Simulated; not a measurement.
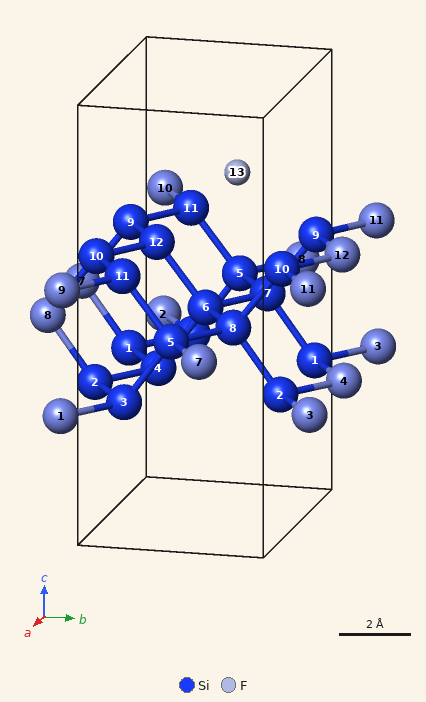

The input geometry (ball-and-stick view of the cell of the calculation, with the vacuum cut short, seen slightly off an axis; neighbours outside the cell are drawn fainter; atoms are numbered from 1 in the order of the input).

## Si12F: single-point calculation (part 1 of 3)

The run: single-point calculation of Si12F (slab, 13 atoms in the cell). Method and program: DFT PBE+D3(BJ), scalar-relativistic, plane waves, PAW, spin-polarised.

The structure derives from an entry of the Crystallography Open Database. Figures and captions count atoms from 1; the log counts them from 0 in places.

## Output
```
Engine: dft, x86_64-unknown-linux-gnu
Pseudopotentials: kind: paw
Pseudopotential: Si, paw, valence charge 4, recommended cutoff 420 eV (normal), Si.paw
Pseudopotential: F, paw, valence charge 7, recommended cutoff 420 eV (normal), F.paw
Functional definition: PBE
  parameter kappa = 0.804
  parameter beta = 0.06672455060314922
  exchange = pbe_x(kappa = kappa, mu = beta*pi^2/3)
  correlation = pbe_c(beta = beta)
Crystal: 13 atoms, lattice volume = 859.946 Å³
Basis set: ecut = 420 eV, 16771 PW (Γ), exchange–correlation on 108×80×288 points (8 copies of the dense FFT grid, shifted against one another)
Bands: 41, of which v1, the nominal top of the filled ones, is band 28 counted from 1 (27 counted from 0)
Symmetry: 2 space group operations
k-points: 9 of 20 (time reversal used)
Non-local potential: Si, projectors of the file, l = 0: 2, l = 1: 2, l = 2: 2
Non-local potential: F, projectors of the file, l = 0: 2, l = 1: 2, l = 2: 1
PAW form: soft (Blöchl's): semilocal exchange-correlation on the pseudo side does not see the compensation charge
PAW one-centre angular grid: Si, 110 points (default); XC on 64 Gauss nodes
PAW one-centre angular grid: F, 110 points (default); XC on 64 Gauss nodes
Starting moments: Σ|m| = 1 μB on 1 of 13 sites
Initial wavefunctions: pseudopotential atomic-orbital guess
Functional: x = pbe(κ = 0.804, μ = 0.2195149727645171), c = pbe(β = 0.06672455060314922)
SCF iter   1: F=—  HF=-8434.553873 eV  |F-HF|=—  |Δ(HF+E_count)|=         —  Δρ=2.69e-2 (↑1.16e-2 ↓2.69e-2)  dr2=1.46e1  dr2_m=1.13e0  M=0.027 μB ∫|m|=0.147 μB  β_m=0.30  ethr=3.10e-3  p=0.000 e·Å  D=4.37e-8 V/Å  ΔV_dip=-0.00 eV  dr2_dipole=1.61e0  V_vac-E_F(+/−)=6.40/6.40 eV  ⟨swp⟩=8.9  Hψ=4436  notcnv=0  defer=14
efield: sawtooth ramp at fractional position 0.8157 (placed from the atoms, in the widest stretch of the axis that holds none; the zero of the levels goes with the place), width 0.0400; the density the first Hamiltonian is built on has a dipole p = 0.000 e·Å; the dipole correction subtracts the counter field D = 4.37e-8 V/Å, which shifts the + side's vacuum level by -0.00 eV against the − side's; the planar-averaged density in the ramp window peaks in size at 1.6e-7 e/Å³
preconditioner: auto → LDOS  [metal: Δε(μ)=0.002 eV  Ē_g=7.392 eV  σ=0.050 eV  W_gap=0.03  n_scr=80 (ndim 8)  ℏωp=9.2 eV  f_vac=0.576  D(μ)=10.26/eV (n_scr^D=48)]
spin=Collinear: LDOS preconditioning applied to the charge; magnetization (m = ρ↑ − ρ↓) channel mixes plain (no charge-response kernel on spin).
SCF iter   2: F=—  HF=-8431.997564 eV  |F-HF|=—  |Δ(HF+E_count)|=    2.56e0  Δρ=1.50e-2 (↑8.74e-3 ↓1.50e-2)  dr2=5.44e0  dr2_m=4.97e-1  M=0.077 μB ∫|m|=0.186 μB  β_m=0.30  ethr=3.10e-3  p=-0.185 e·Å  D=-3.90e-2 V/Å  ΔV_dip=0.81 eV  dr2_dipole=6.23e-1  V_vac-E_F(+/−)=6.80/5.99 eV  ⟨swp⟩=2.0  Hψ=1512  notcnv=0  defer=94  κ⁻¹=1.0e0(r=1)
SCF iter   3: F=—  HF=-8434.365844 eV  |F-HF|=—  |Δ(HF+E_count)|=    2.37e0  Δρ=5.91e-2 (↑4.20e-2 ↓5.91e-2)  dr2=1.78e2  dr2_m=6.10e-1  M=1.315 μB ∫|m|=1.664 μB  β_m=1.00  ethr=3.10e-3  p=-0.513 e·Å  D=-1.08e-1 V/Å  ΔV_dip=2.23 eV  dr2_dipole=2.66e1  V_vac-E_F(+/−)=6.99/4.76 eV  ⟨swp⟩=3.0  Hψ=1613  notcnv=0  defer=107  κ⁻¹=4.0e-3(r=2)
SCF iter   4: F=—  HF=-8433.658953 eV  |F-HF|=—  |Δ(HF+E_count)|=   7.07e-1  Δρ=5.15e-2 (↑2.26e-2 ↓5.15e-2)  dr2=9.15e1  dr2_m=1.70e0  M=2.010 μB ∫|m|=3.140 μB  β_m=1.00  ethr=3.10e-3  p=-0.453 e·Å  D=-9.53e-2 V/Å  ΔV_dip=1.97 eV  dr2_dipole=1.35e1  V_vac-E_F(+/−)=6.96/4.99 eV  ⟨swp⟩=1.8  Hψ=938  notcnv=0  defer=98  κ⁻¹=3.2e-4(r=3)
SCF iter   5: F=—  HF=-8431.800193 eV  |F-HF|=—  |Δ(HF+E_count)|=    1.86e0  Δρ=3.58e-2 (↑2.79e-2 ↓3.58e-2)  dr2=6.63e1  dr2_m=1.31e-1  M=2.131 μB ∫|m|=3.416 μB  β_m=1.00  ethr=3.10e-3  p=-0.366 e·Å  D=-7.69e-2 V/Å  ΔV_dip=1.59 eV  dr2_dipole=9.26e0  V_vac-E_F(+/−)=6.55/4.96 eV  ⟨swp⟩=2.2  Hψ=1269  notcnv=0  defer=98  κ⁻¹=2.1e-4(r=4)
SCF iter   6: F=—  HF=-8430.724597 eV  |F-HF|=—  |Δ(HF+E_count)|=    1.08e0  Δρ=2.90e-2 (↑2.90e-2 ↓2.89e-2)  dr2=5.55e1  dr2_m=2.52e-3  M=2.112 μB ∫|m|=3.291 μB  β_m=0.30  ethr=3.10e-3  p=-0.337 e·Å  D=-7.10e-2 V/Å  ΔV_dip=1.47 eV  dr2_dipole=7.70e0  V_vac-E_F(+/−)=6.39/4.92 eV  ⟨swp⟩=1.5  Hψ=851  notcnv=0  defer=115  κ⁻¹=2.8e-5(r=5)
SCF iter   7: F=—  HF=-8429.559198 eV  |F-HF|=—  |Δ(HF+E_count)|=    1.17e0  Δρ=3.67e-2 (↑2.32e-2 ↓3.67e-2)  dr2=3.58e0  dr2_m=7.04e0  M=-0.217 μB ∫|m|=0.744 μB  β_m=0.30  ethr=3.10e-3  p=-0.290 e·Å  D=-6.09e-2 V/Å  ΔV_dip=1.26 eV  dr2_dipole=6.01e-1  V_vac-E_F(+/−)=6.22/4.96 eV  ⟨swp⟩=2.0  Hψ=1359  notcnv=0  defer=118  κ⁻¹=3.4e-6(r=6)
SCF iter   8: F=—  HF=-8430.514231 eV  |F-HF|=—  |Δ(HF+E_count)|=   9.55e-1  Δρ=2.81e-2 (↑1.51e-2 ↓2.81e-2)  dr2=3.22e0  dr2_m=3.66e0  M=-0.226 μB ∫|m|=0.625 μB  β_m=0.30  ethr=3.10e-3  p=-0.323 e·Å  D=-6.80e-2 V/Å  ΔV_dip=1.41 eV  dr2_dipole=5.12e-1  V_vac-E_F(+/−)=6.38/4.97 eV  ⟨swp⟩=1.5  Hψ=895  notcnv=0  defer=103  κ⁻¹=3.1e-6(r=7)
SCF iter   9: F=—  HF=-8430.792255 eV  |F-HF|=—  |Δ(HF+E_count)|=   2.78e-1  Δρ=2.02e-2 (↑1.01e-2 ↓2.02e-2)  dr2=2.02e0  dr2_m=1.80e0  M=-0.181 μB ∫|m|=0.550 μB  β_m=0.30  ethr=3.10e-3  p=-0.372 e·Å  D=-7.83e-2 V/Å  ΔV_dip=1.62 eV  dr2_dipole=3.14e-1  V_vac-E_F(+/−)=6.56/4.94 eV  ⟨swp⟩=1.0  Hψ=765  notcnv=0  defer=103  κ⁻¹=2.5e-6(r=8)
SCF iter  10: F=—  HF=-8431.019088 eV  |F-HF|=—  |Δ(HF+E_count)|=   2.27e-1  Δρ=1.66e-2 (↑5.57e-3 ↓1.66e-2)  dr2=2.13e0  dr2_m=9.66e-1  M=-0.193 μB ∫|m|=0.479 μB  β_m=0.30  ethr=3.10e-3  p=-0.394 e·Å  D=-8.29e-2 V/Å  ΔV_dip=1.72 eV  dr2_dipole=3.05e-1  V_vac-E_F(+/−)=6.64/4.93 eV  ⟨swp⟩=1.0  Hψ=827  notcnv=0  defer=106  κ⁻¹=1.4e-6(r=8)
SCF iter  11: F=—  HF=-8431.017251 eV  |F-HF|=—  |Δ(HF+E_count)|=   1.84e-3  Δρ=1.24e-2 (↑3.46e-3 ↓1.24e-2)  dr2=1.51e0  dr2_m=4.90e-1  M=-0.168 μB ∫|m|=0.426 μB  β_m=0.30  ethr=3.10e-3  p=-0.421 e·Å  D=-8.86e-2 V/Å  ΔV_dip=1.83 eV  dr2_dipole=2.30e-1  V_vac-E_F(+/−)=6.75/4.91 eV  ⟨swp⟩=1.0  Hψ=657  notcnv=0  defer=107
Mixer restart at iter 11: flushing history
spin-set hold released at iteration 11 (site moments contracting): the magnetisation degrees of freedom join the quasi-Newton model from the next iteration; the mixer history was flushed
SCF iter  12: F=—  HF=-8430.967663 eV  |F-HF|=—  |Δ(HF+E_count)|=   4.96e-2  Δρ=8.86e-3 (↑2.36e-3 ↓8.86e-3)  dr2=8.71e-1  dr2_m=2.46e-1  M=-0.132 μB ∫|m|=0.392 μB  β_m=0.65  ethr=2.74e-3  p=-0.453 e·Å  D=-9.54e-2 V/Å  ΔV_dip=1.97 eV  dr2_dipole=1.26e-1  V_vac-E_F(+/−)=6.87/4.90 eV  ⟨swp⟩=1.1  Hψ=807  notcnv=0  defer=106
density mixer auto → msr1: a metal under ldos (density of states about μ 0.95 of a free-electron gas's, 80 screened modes)
SCF iter  13: F=—  HF=-8430.966781 eV  |F-HF|=—  |Δ(HF+E_count)|=   8.82e-4  Δρ=5.47e-3 (↑4.35e-3 ↓5.47e-3)  dr2=1.69e0  dr2_m=2.95e-3  M=0.046 μB ∫|m|=0.329 μB  β_m=0.60  ethr=1.58e-3  p=-0.567 e·Å  D=-1.19e-1 V/Å  ΔV_dip=2.47 eV  dr2_dipole=3.00e-1  V_vac-E_F(+/−)=7.27/4.80 eV  ⟨swp⟩=1.7  Hψ=1009  notcnv=0  defer=114
SCF iter  14: F=—  HF=-8430.943163 eV  |F-HF|=—  |Δ(HF+E_count)|=   2.36e-2  Δρ=2.96e-3 (↑2.77e-3 ↓2.96e-3)  dr2=5.82e-1  dr2_m=2.80e-4  M=0.029 μB ∫|m|=0.297 μB  β_m=0.78  ethr=1.58e-3  p=-0.560 e·Å  D=-1.18e-1 V/Å  ΔV_dip=2.44 eV  dr2_dipole=1.00e-1  V_vac-E_F(+/−)=7.26/4.82 eV  ⟨swp⟩=1.0  Hψ=838  notcnv=0  defer=115
SCF iter  15: F=—  HF=-8430.935896 eV  |F-HF|=—  |Δ(HF+E_count)|=   7.27e-3  Δρ=2.08e-3 (↑2.08e-3 ↓1.97e-3)  dr2=2.96e-1  dr2_m=1.23e-4  M=0.041 μB ∫|m|=0.235 μB  β_m=0.81  ethr=1.06e-3  p=-0.564 e·Å  D=-1.19e-1 V/Å  ΔV_dip=2.45 eV  dr2_dipole=5.28e-2  V_vac-E_F(+/−)=7.28/4.82 eV  ⟨swp⟩=1.0  Hψ=622  notcnv=0  defer=116
SCF iter  16: F=—  HF=-8430.933143 eV  |F-HF|=—  |Δ(HF+E_count)|=   2.75e-3  Δρ=1.73e-3 (↑1.73e-3 ↓1.54e-3)  dr2=1.86e-1  dr2_m=1.33e-4  M=0.047 μB ∫|m|=0.185 μB  β_m=0.69  ethr=5.38e-4  p=-0.564 e·Å  D=-1.19e-1 V/Å  ΔV_dip=2.46 eV  dr2_dipole=3.00e-2  V_vac-E_F(+/−)=7.28/4.83 eV  ⟨swp⟩=1.0  Hψ=622  notcnv=0  defer=116
SCF iter  17: F=—  HF=-8430.930026 eV  |F-HF|=—  |Δ(HF+E_count)|=   3.12e-3  Δρ=1.20e-3 (↑1.20e-3 ↓1.05e-3)  dr2=8.73e-2  dr2_m=1.21e-4  M=0.050 μB ∫|m|=0.124 μB  β_m=0.36  ethr=3.38e-4  p=-0.563 e·Å  D=-1.18e-1 V/Å  ΔV_dip=2.45 eV  dr2_dipole=1.34e-2  V_vac-E_F(+/−)=7.28/4.83 eV  ⟨swp⟩=1.0  Hψ=622  notcnv=0  defer=116
SCF iter  18: F=—  HF=-8430.927548 eV  |F-HF|=—  |Δ(HF+E_count)|=   2.48e-3  Δρ=6.59e-4 (↑6.38e-4 ↓6.59e-4)  dr2=2.74e-2  dr2_m=4.66e-5  M=0.039 μB ∫|m|=0.075 μB  β_m=0.67  ethr=1.59e-4  p=-0.558 e·Å  D=-1.17e-1 V/Å  ΔV_dip=2.43 eV  dr2_dipole=3.74e-3  V_vac-E_F(+/−)=7.26/4.83 eV  ⟨swp⟩=1.0  Hψ=637  notcnv=0  defer=116
SCF iter  19: F=—  HF=-8430.925953 eV  |F-HF|=—  |Δ(HF+E_count)|=   1.60e-3  Δρ=2.68e-4 (↑2.68e-4 ↓1.76e-4)  dr2=2.75e-4  dr2_m=3.80e-4  M=0.041 μB ∫|m|=0.096 μB  β_m=0.74  ethr=4.99e-5  p=-0.551 e·Å  D=-1.16e-1 V/Å  ΔV_dip=2.40 eV  dr2_dipole=7.04e-5  V_vac-E_F(+/−)=7.24/4.84 eV  ⟨swp⟩=1.4  Hψ=671  notcnv=0  defer=116
SCF iter  20: F=-8430.921737 eV  HF=-8430.926546 eV  |F-HF|=4.81e-3  |Δ(HF+E_count)|=   5.93e-4  Δρ=3.55e-4 (↑1.79e-4 ↓3.55e-4)  dr2=4.40e-3  dr2_m=7.31e-5  M=0.056 μB ∫|m|=0.082 μB  β_m=0.82  ethr=5.00e-7  p=-0.552 e·Å  D=-1.16e-1 V/Å  ΔV_dip=2.40 eV  dr2_dipole=7.00e-4  V_vac-E_F(+/−)=7.24/4.84 eV  ⟨swp⟩=2.5  Hψ=1255  notcnv=0  defer=116
SCF iter  21: F=-8430.925855 eV  HF=-8430.926428 eV  |F-HF|=5.73e-4  |Δ(HF+E_count)|=   1.18e-4  Δρ=1.49e-4 (↑2.36e-5 ↓1.49e-4)  dr2=5.21e-4  dr2_m=3.66e-5  M=0.053 μB ∫|m|=0.080 μB  β_m=0.79  ethr=5.00e-7  p=-0.551 e·Å  D=-1.16e-1 V/Å  ΔV_dip=2.40 eV  dr2_dipole=8.83e-5  V_vac-E_F(+/−)=7.24/4.84 eV  ⟨swp⟩=2.0  Hψ=1120  notcnv=0  defer=116
SCF iter  22: F=-8430.926337 eV  HF=-8430.926437 eV  |F-HF|=1.01e-4  |Δ(HF+E_count)|=   9.23e-6  Δρ=6.28e-5 (↑1.67e-5 ↓6.28e-5)  dr2=9.45e-5  dr2_m=6.64e-6  M=0.054 μB ∫|m|=0.074 μB  β_m=0.90  ethr=5.00e-7  p=-0.552 e·Å  D=-1.16e-1 V/Å  ΔV_dip=2.40 eV  dr2_dipole=1.49e-5  V_vac-E_F(+/−)=7.24/4.84 eV  ⟨swp⟩=1.5  Hψ=656  notcnv=0  defer=116
SCF iter  23: F=-8430.926323 eV  HF=-8430.926452 eV  |F-HF|=1.29e-4  |Δ(HF+E_count)|=   1.44e-5  Δρ=6.92e-5 (↑1.43e-5 ↓6.92e-5)  dr2=1.16e-4  dr2_m=8.17e-6  M=0.063 μB ∫|m|=0.074 μB  β_m=0.92  ethr=1.72e-7  p=-0.553 e·Å  D=-1.16e-1 V/Å  ΔV_dip=2.41 eV  dr2_dipole=2.15e-5  V_vac-E_F(+/−)=7.25/4.84 eV  ⟨swp⟩=2.1  Hψ=1121  notcnv=0  defer=116
SCF iter  24: F=-8430.926387 eV  HF=-8430.926457 eV  |F-HF|=6.96e-5  |Δ(HF+E_count)|=   5.44e-6  Δρ=5.97e-5 (↑1.63e-5 ↓5.97e-5)  dr2=6.74e-5  dr2_m=6.32e-6  M=0.071 μB ∫|m|=0.081 μB  β_m=0.87  ethr=1.72e-7  p=-0.553 e·Å  D=-1.16e-1 V/Å  ΔV_dip=2.41 eV  dr2_dipole=9.25e-6  V_vac-E_F(+/−)=7.25/4.84 eV  ⟨swp⟩=1.0  Hψ=635  notcnv=0  defer=116
SCF iter  25: F=-8430.926455 eV  HF=-8430.926473 eV  |F-HF|=1.84e-5  |Δ(HF+E_count)|=   1.63e-5  Δρ=3.36e-5 (↑1.44e-5 ↓3.36e-5)  dr2=1.98e-5  dr2_m=3.63e-6  M=0.089 μB ∫|m|=0.100 μB  β_m=0.25  ethr=1.23e-7  p=-0.553 e·Å  D=-1.16e-1 V/Å  ΔV_dip=2.41 eV  dr2_dipole=3.88e-6  V_vac-E_F(+/−)=7.25/4.84 eV  ⟨swp⟩=2.9  Hψ=1082  notcnv=0  defer=116
SCF iter  26: F=-8430.926497 eV  HF=-8430.926491 eV  |F-HF|=6.19e-6  |Δ(HF+E_count)|=   1.76e-5  Δρ=1.85e-5 (↑1.82e-5 ↓1.85e-5)  dr2=3.46e-7  dr2_m=2.62e-6  M=0.106 μB ∫|m|=0.120 μB  β_m=0.30  ethr=3.60e-8  p=-0.552 e·Å  D=-1.16e-1 V/Å  ΔV_dip=2.40 eV  dr2_dipole=7.26e-8  V_vac-E_F(+/−)=7.24/4.84 eV  ⟨swp⟩=2.1  Hψ=1077  notcnv=0  defer=116
SCF iter  27: F=-8430.926584 eV  HF=-8430.926575 eV  |F-HF|=9.14e-6  |Δ(HF+E_count)|=   8.41e-5  Δρ=2.60e-5 (↑2.21e-5 ↓2.60e-5)  dr2=2.65e-6  dr2_m=4.25e-6  M=0.166 μB ∫|m|=0.189 μB  β_m=0.46  ethr=6.30e-10  p=-0.552 e·Å  D=-1.16e-1 V/Å  ΔV_dip=2.40 eV  dr2_dipole=1.10e-7  V_vac-E_F(+/−)=7.24/4.84 eV  ⟨swp⟩=5.1  Hψ=2245  notcnv=0  defer=116
SCF iter  28: F=-8430.926700 eV  HF=-8430.926688 eV  |F-HF|=1.21e-5  |Δ(HF+E_count)|=   1.13e-4  Δρ=3.01e-5 (↑2.81e-5 ↓3.01e-5)  dr2=4.76e-6  dr2_m=6.19e-6  M=0.227 μB ∫|m|=0.261 μB  β_m=0.72  ethr=6.30e-10  p=-0.552 e·Å  D=-1.16e-1 V/Å  ΔV_dip=2.40 eV  dr2_dipole=3.37e-7  V_vac-E_F(+/−)=7.24/4.84 eV  ⟨swp⟩=4.8  Hψ=2132  notcnv=0  defer=116
SCF iter  29: F=-8430.926947 eV  HF=-8430.926944 eV  |F-HF|=2.75e-6  |Δ(HF+E_count)|=   2.56e-4  Δρ=3.83e-5 (↑3.83e-5 ↓3.57e-5)  dr2=2.18e-5  dr2_m=9.18e-6  M=0.344 μB ∫|m|=0.401 μB  β_m=0.94  ethr=6.30e-10  p=-0.552 e·Å  D=-1.16e-1 V/Å  ΔV_dip=2.40 eV  dr2_dipole=3.39e-6  V_vac-E_F(+/−)=7.24/4.84 eV  ⟨swp⟩=5.9  Hψ=2727  notcnv=0  defer=116
SCF iter  30: F=-8430.926799 eV  HF=-8430.926784 eV  |F-HF|=1.53e-5  |Δ(HF+E_count)|=   1.60e-4  Δρ=3.45e-5 (↑3.45e-5 ↓2.95e-5)  dr2=2.48e-6  dr2_m=7.81e-6  M=0.263 μB ∫|m|=0.306 μB  β_m=0.94  ethr=6.30e-10  p=-0.552 e·Å  D=-1.16e-1 V/Å  ΔV_dip=2.40 eV  dr2_dipole=2.95e-8  V_vac-E_F(+/−)=7.24/4.84 eV  ⟨swp⟩=5.1  Hψ=2299  notcnv=0  defer=116  recentre
SCF iter  31: F=-8430.927036 eV  HF=-8430.927194 eV  |F-HF|=1.59e-4  |Δ(HF+E_count)|=   4.10e-4  Δρ=7.35e-5 (↑7.35e-5 ↓5.08e-5)  dr2=1.68e-4  dr2_m=2.17e-5  M=0.477 μB ∫|m|=0.571 μB  β_m=0.97  ethr=6.30e-10  p=-0.552 e·Å  D=-1.16e-1 V/Å  ΔV_dip=2.40 eV  dr2_dipole=4.55e-5  V_vac-E_F(+/−)=7.24/4.84 eV  ⟨swp⟩=6.9  Hψ=2894  notcnv=0  defer=114
SCF iter  32: F=-8430.926941 eV  HF=-8430.927231 eV  |F-HF|=2.89e-4  |Δ(HF+E_count)|=   3.65e-5  Δρ=9.58e-5 (↑9.58e-5 ↓6.01e-5)  dr2=2.87e-4  dr2_m=3.35e-5  M=0.532 μB ∫|m|=0.647 μB  β_m=0.97  ethr=6.30e-10  p=-0.552 e·Å  D=-1.16e-1 V/Å  ΔV_dip=2.40 eV  dr2_dipole=7.89e-5  V_vac-E_F(+/−)=7.25/4.84 eV  ⟨swp⟩=5.1  Hψ=2275  notcnv=0  defer=114  recentre
SCF iter  33: F=-8430.927039 eV  HF=-8430.927051 eV  |F-HF|=1.14e-5  |Δ(HF+E_count)|=   1.80e-4  Δρ=4.17e-5 (↑4.17e-5 ↓3.32e-5)  dr2=2.58e-5  dr2_m=9.12e-6  M=0.358 μB ∫|m|=0.428 μB  β_m=0.98  ethr=6.30e-10  p=-0.552 e·Å  D=-1.16e-1 V/Å  ΔV_dip=2.40 eV  dr2_dipole=6.98e-6  V_vac-E_F(+/−)=7.24/4.84 eV  ⟨swp⟩=6.9  Hψ=2763  notcnv=0  defer=114
SCF iter  34: F=-8430.927286 eV  HF=-8430.927291 eV  |F-HF|=5.76e-6  |Δ(HF+E_count)|=   2.41e-4  Δρ=3.38e-5 (↑3.38e-5 ↓2.77e-5)  dr2=1.86e-5  dr2_m=6.05e-6  M=0.441 μB ∫|m|=0.541 μB  β_m=0.92  ethr=6.30e-10  p=-0.551 e·Å  D=-1.16e-1 V/Å  ΔV_dip=2.40 eV  dr2_dipole=1.35e-6  V_vac-E_F(+/−)=7.24/4.84 eV  ⟨swp⟩=5.5  Hψ=2518  notcnv=0  defer=114
SCF iter  35: F=-8430.927357 eV  HF=-8430.927400 eV  |F-HF|=4.34e-5  |Δ(HF+E_count)|=   1.09e-4  Δρ=3.40e-5 (↑3.40e-5 ↓1.73e-5)  dr2=4.20e-5  dr2_m=3.81e-6  M=0.553 μB ∫|m|=0.701 μB  β_m=0.96  ethr=6.30e-10  p=-0.550 e·Å  D=-1.16e-1 V/Å  ΔV_dip=2.40 eV  dr2_dipole=1.28e-5  V_vac-E_F(+/−)=7.24/4.85 eV  ⟨swp⟩=6.7  Hψ=2739  notcnv=0  defer=114
SCF iter  36: F=-8430.927398 eV  HF=-8430.927416 eV  |F-HF|=1.81e-5  |Δ(HF+E_count)|=   1.58e-5  Δρ=2.55e-5 (↑2.55e-5 ↓1.40e-5)  dr2=1.86e-5  dr2_m=2.12e-6  M=0.547 μB ∫|m|=0.694 μB  β_m=0.98  ethr=6.30e-10  p=-0.550 e·Å  D=-1.16e-1 V/Å  ΔV_dip=2.40 eV  dr2_dipole=5.62e-6  V_vac-E_F(+/−)=7.24/4.85 eV  ⟨swp⟩=3.3  Hψ=1701  notcnv=0  defer=114
SCF iter  37: F=-8430.927432 eV  HF=-8430.927431 eV  |F-HF|=7.22e-7  |Δ(HF+E_count)|=   1.48e-5  Δρ=8.97e-6 (↑8.10e-6 ↓8.97e-6)  dr2=6.82e-7  dr2_m=4.87e-7  M=0.520 μB ∫|m|=0.655 μB  β_m=0.99  ethr=6.30e-10  p=-0.550 e·Å  D=-1.16e-1 V/Å  ΔV_dip=2.40 eV  dr2_dipole=6.93e-8  V_vac-E_F(+/−)=7.24/4.85 eV  ⟨swp⟩=4.0  Hψ=2027  notcnv=0  defer=114
SCF iter  38: F=-8430.927438 eV  HF=-8430.927438 eV  |F-HF|=4.24e-8  |Δ(HF+E_count)|=   6.99e-6  Δρ=5.88e-6 (↑4.31e-6 ↓5.88e-6)  dr2=5.46e-7  dr2_m=1.76e-7  M=0.528 μB ∫|m|=0.666 μB  β_m=1.00  ethr=6.30e-10  p=-0.550 e·Å  D=-1.16e-1 V/Å  ΔV_dip=2.40 eV  dr2_dipole=8.79e-8  V_vac-E_F(+/−)=7.24/4.85 eV  ⟨swp⟩=3.6  Hψ=1643  notcnv=0  defer=114
SCF iter  39: F=-8430.927435 eV  HF=-8430.927438 eV  |F-HF|=3.02e-6  |Δ(HF+E_count)|=   2.04e-7  Δρ=9.40e-6 (↑9.40e-6 ↓5.82e-6)  dr2=2.95e-6  dr2_m=3.55e-7  M=0.544 μB ∫|m|=0.689 μB  β_m=1.00  ethr=6.30e-10  p=-0.550 e·Å  D=-1.16e-1 V/Å  ΔV_dip=2.40 eV  dr2_dipole=9.56e-7  V_vac-E_F(+/−)=7.24/4.85 eV  ⟨swp⟩=4.2  Hψ=1836  notcnv=0  defer=114  recentre
```

Cost: the PBE+D3(BJ) single point behind this (13 atoms in its input) took 42 s on 2 threads of AMD EPYC 9R45 (Zen 5), with a peak memory of 1.3 GiB. Launch command: `dft run input.yaml --threads 2 --pin off --max-ram 6144MiB --backend cpu --events-out ev --progress --plain --runs-dir out`. The host was shared with other jobs. The program was a development build.
